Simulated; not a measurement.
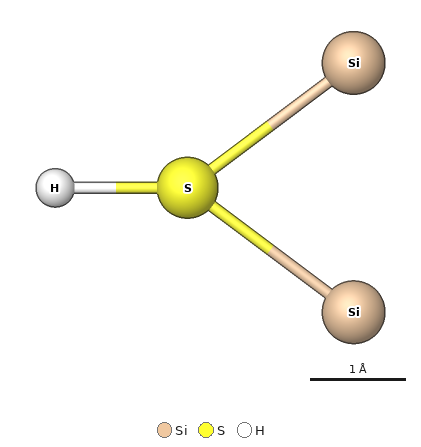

Fig. 1: The input geometry (ball-and-stick view, seen on its broad side). Bond lengths as drawn: H–S 1.39 Å and S–Si 2.19 Å.

## Geometry relaxation of Si₂HS (charge +1)

Si₂HS, charge +1, computed with RKS PBE0-D4/def2-TZVP.

### Log
```
Functional definition: PBE0
  name "PBE0"
  cite "Adamo & Barone, J. Chem. Phys. 110, 6158 (1999) doi:10.1063/1.478522"
  cite "Perdew, Burke & Ernzerhof, Phys. Rev. Lett. 77, 3865 (1996) doi:10.1103/PhysRevLett.77.3865"
  parent pbe
  parameter a = 0.25
  parameter kappa = 0.804
  parameter beta = 0.06672455060314922
  exchange = (1 - a)*pbe_x(kappa = kappa, mu = beta*pi^2/3) + a*exact_x
  correlation = pbe_c(beta = beta)
851 factors; their error is unknown
mean field evaluation 1: about -26583.0637 eV, gradient 3.9e1 eV
mean field evaluation 2: about -26572.4275 eV, gradient 6.8e1 eV
mean field evaluation 4: about -26587.4997 eV, gradient 4.7e0 eV
mean field evaluation 8: about -26587.6647 eV, gradient 3.2e-2 eV
mean field -26587.66475219 eV, -977.0786578764 hartree, gradient 3.2e-5 eV, S^2 0.000000; 0 other end points of the search recorded, 0 dependent functions left out
the calculation of the forces begins
reference -26587.66477665 eV, -977.0786587756 hartree; 22, 22 occupied and 95, 95 virtual orbitals, 851 factors
relax step   1: F+E_penalty+E_count = -26587.77757526 eV  Δ(F+E_penalty+E_count) = +0.000e0 eV  max|allowed force component| = 4.850e-1 eV/Å  Δτ_max = 0.0000 Å  (28 SCF iters, accepted)
these checks for a lower state are left out or cut short: starts, cluster_reference, orbital_swaps, neighbouring_geometries, increment
851 factors; their error is unknown
mean field evaluation 16: about -26587.5975 eV, gradient 1.6e0 eV
mean field -26587.69489512 eV, -977.0797656087 hartree, gradient 1.9e-5 eV, S^2 0.000000; 0 other end points of the search recorded, 0 dependent functions left out
the calculation of the forces begins
reference -26587.69491948 eV, -977.0797665040 hartree; 22, 22 occupied and 95, 95 virtual orbitals, 851 factors
relax step   2: F+E_penalty+E_count = -26587.80766274 eV  Δ(F+E_penalty+E_count) = -3.009e-2 eV  max|allowed force component| = 1.836e-1 eV/Å  Δτ_max = 0.0247 Å  (30 SCF iters, accepted)
these checks for a lower state are left out or cut short: starts, cluster_reference, orbital_swaps, neighbouring_geometries, increment
851 factors; their error is unknown
mean field -26587.69959763 eV, -977.0799384227 hartree, gradient 1.9e-5 eV, S^2 0.000000; 0 other end points of the search recorded, 0 dependent functions left out
the calculation of the forces begins
reference -26587.69962192 eV, -977.0799393155 hartree; 22, 22 occupied and 95, 95 virtual orbitals, 851 factors
relax step   3: F+E_penalty+E_count = -26587.81252608 eV  Δ(F+E_penalty+E_count) = -4.863e-3 eV  max|allowed force component| = 1.671e-2 eV/Å  Δτ_max = 0.0192 Å  (30 SCF iters, accepted)
these checks for a lower state are left out or cut short: starts, cluster_reference, orbital_swaps, neighbouring_geometries, increment
851 factors; their error is unknown
mean field evaluation 32: about -26587.6095 eV, gradient 1.6e-1 eV
mean field -26587.69964475 eV, -977.0799401544 hartree, gradient 7.8e-5 eV, S^2 0.000000; 0 other end points of the search recorded, 0 dependent functions left out
the calculation of the forces begins
reference -26587.69966905 eV, -977.0799410474 hartree; 22, 22 occupied and 95, 95 virtual orbitals, 851 factors
relax step   4: F+E_penalty+E_count = -26587.81255994 eV  Δ(F+E_penalty+E_count) = -3.386e-5 eV  max|allowed force component| = 8.949e-4 eV/Å  Δτ_max = 0.0015 Å  (23 SCF iters, accepted)
```

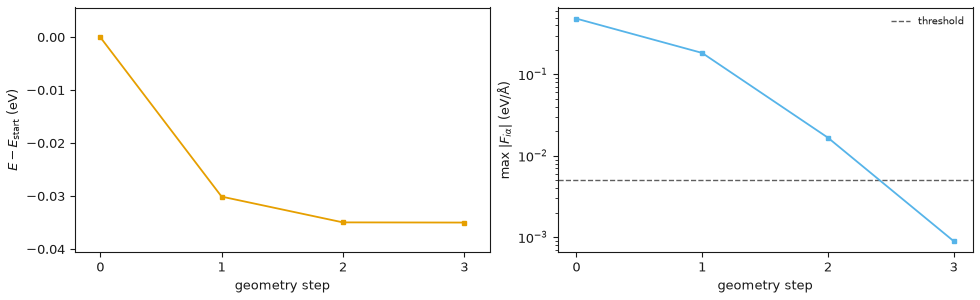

Fig. 2: Progress of the relaxation, step by step (the first geometry is step 0 here and step 1 in the log).

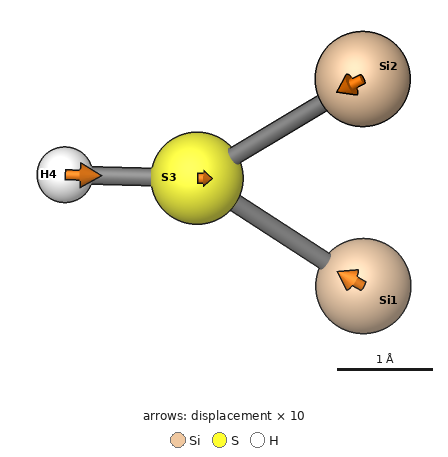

Fig. 3: The starting structure with the displacements as orange arrows, magnified 10 times (ball-and-stick view, seen at a tilt). The two geometries are laid on each other by the best rigid fit. The energy falls by 0.035 eV in 3 geometry steps. Largest force component: 0.48 eV/Å at the start, 0.00089 eV/Å at the end. The atom that moves furthest after the best rigid fit is H4 (0.040 Å). Largest moves by element: H 0.040 Å, Si 0.034 Å, S 0.017 Å. Among the contacts that change: Si1–S3 2.187 → 2.140 Å, S3–H4 1.393 → 1.370 Å. (Atoms are counted from 1 in the order of the input.)

```
851 factors; their error is unknown
mean field -26587.69964475 eV, -977.0799401544 hartree, gradient 7.8e-5 eV, S^2 0.000000; 1 other end points of the search recorded, 0 dependent functions left out
the calculation of the forces begins
reference -26587.69966905 eV, -977.0799410474 hartree; 22, 22 occupied and 95, 95 virtual orbitals, 851 factors
Total energy: -26587.81258424 eV, -977.0840906041 hartree
Atom 0 at    -1.358212     1.094106    -0.247688 Å, force     0.000480    -0.000331     0.000048 eV/Å
Atom 1 at    -0.821689    -0.973161     1.216942 Å, force     0.000318     0.000293    -0.000394 eV/Å
Atom 2 at     0.464776    -0.025774    -0.206635 Å, force    -0.000895     0.000036     0.000378 eV/Å
Atom 3 at     1.715124    -0.095172    -0.762618 Å, force     0.000096     0.000002    -0.000032 eV/Å
Dipole moment:     0.040894    -0.002275    -0.018192 e Å
```

### Trajectory as extended XYZ (Å, eV, eV/Å), 4 frames, from step=1 to step=4
```
4
Properties=species:S:1:pos:R:3:forces:R:3 step=1 energy=-26587.77758
Si   -1.3881    1.1101   -0.2464    0.4850  -0.3838   0.0827
Si   -0.8440   -0.9863    1.2389    0.2970   0.3404  -0.4304
S     0.4804   -0.0266   -0.2135   -0.3006   0.0166   0.1336
H     1.7517   -0.0972   -0.7789   -0.4814   0.0267   0.2141
4
Properties=species:S:1:pos:R:3:forces:R:3 step=2 energy=-26587.80766
Si   -1.3703    1.0937   -0.2414    0.1822  -0.0815  -0.0213
Si   -0.8344   -0.9713    1.2217    0.1446   0.0634  -0.1240
S     0.4735   -0.0262   -0.2105   -0.1432   0.0079   0.0636
H     1.7313   -0.0961   -0.7698   -0.1836   0.0102   0.0817
4
Properties=species:S:1:pos:R:3:forces:R:3 step=3 energy=-26587.81253
Si   -1.3572    1.0942   -0.2483   -0.0149   0.0059   0.0024
Si   -0.8206   -0.9734    1.2166   -0.0122  -0.0044   0.0097
S     0.4640   -0.0257   -0.2063    0.0104  -0.0006  -0.0047
H     1.7137   -0.0951   -0.7620    0.0167  -0.0009  -0.0074
4
Properties=species:S:1:pos:R:3:forces:R:3 step=4 energy=-26587.81256
Si   -1.3582    1.0941   -0.2477    0.0005  -0.0003   0.0000
Si   -0.8217   -0.9732    1.2169    0.0003   0.0003  -0.0004
S     0.4648   -0.0258   -0.2066   -0.0009   0.0000   0.0004
H     1.7151   -0.0952   -0.7626    0.0001   0.0000   0.0000
```

This output came from the following input.

### The input
```yaml
crystal:
  periodic: [false, false, false]
  atoms:
    - {symbol: Si, position_ang: [-1.388059, 1.110140, -0.246444]}
    - {symbol: Si, position_ang: [-0.843962, -0.986310, 1.238862]}
    - {symbol: S, position_ang: [0.480363, -0.026622, -0.213542]}
    - {symbol: H, position_ang: [1.751658, -0.097209, -0.778876]}
basis:
  gaussian: {orbitals: def2-TZVP}
total_charge: 1
hamiltonian: {xc: pbe0, dispersion: d4}
relax: {f_tol: 0.005, max_steps: 200}
```

Launch command:
```bash
dft run in.yaml --threads 2 --pin off --events-out ev --progress --plain --max-ram 4352MiB
```

### Results in brief

```json
{"quantity": "outcome", "value": "converged"}
{"quantity": "total energy", "value": "−26587.8126 eV"}
{"quantity": "mean-field energy", "value": "−26587.6997 eV"}
{"quantity": "dispersion energy", "value": "−0.1129 eV"}
{"quantity": "SCF solution under orbital rotations", "value": "stable"}
{"quantity": "largest force (length of the vector) at the end", "value": "0.001 eV/Å"}
{"quantity": "hardware", "value": "2 threads of AMD EPYC, 31 GiB of memory available, shared host"}
{"quantity": "wall time", "value": "2.9 s (CPU time 5.4 s)"}
{"quantity": "peak memory", "value": "0.23 GiB"}
```
